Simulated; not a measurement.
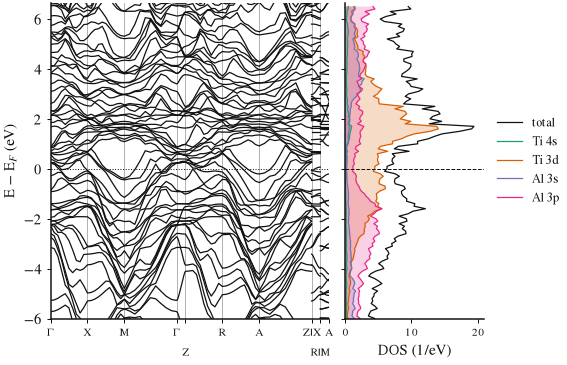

Band structure and density of states. Energies are counted from the Fermi level. The partial curves are projected on Löwdin-orthogonalised atomic shells.

The material is Ti₅Al₁₁, space group P4mm, 16 atoms in the cell; a = 3.91 Å, b = 3.91 Å, c = 16.42 Å, α = 90.00°, β = 90.00°, γ = 90.00°.

DFT r2SCAN, scalar-relativistic, plane waves, PAW, no spin polarisation, 10×10×4 k mesh, 500 eV cutoff, Gaussian smearing of 0.1 eV.

Question: Metal, semiconductor or insulator?

Answer: A metal: bands cross the Fermi level along this path.

Question: What is the density of states at the Fermi level?

Answer: The density of states at the Fermi level is about 6.7 per eV and cell (mean within 0.25 eV), or 0.42 per atom.

Question: Where is the centre of the Ti 3d band?

Answer: Over the range shown, the centre of the Ti 3d weight lies 1.0 eV above the Fermi level, and about 30 % of the shell is filled.

Question: On which lines of the path do bands cross the Fermi level?

Answer: Bands cross the Fermi level on Γ–X, X–M, M–Γ, Z–R, R–A, A–Z and X–R, and not on Γ–Z and M–A.

Question: Where is the tallest peak in the window, and which states make it?

Answer: The tallest peak in the window is at 1.7 eV; by projected weight it is Ti 3d (75 %) and Al 3p (15 %).

Cost: the r2SCAN single point behind this (16 atoms in its input) took 4.3 min on 4 threads of Arm Neoverse V2, with a peak memory of 3 GiB. Command: `dft run input.yaml --threads 4 --pin off --max-ram 10240MiB --backend cpu --events-out ev --progress --plain --runs-dir out`. The host was shared with other jobs. The program was a development build.
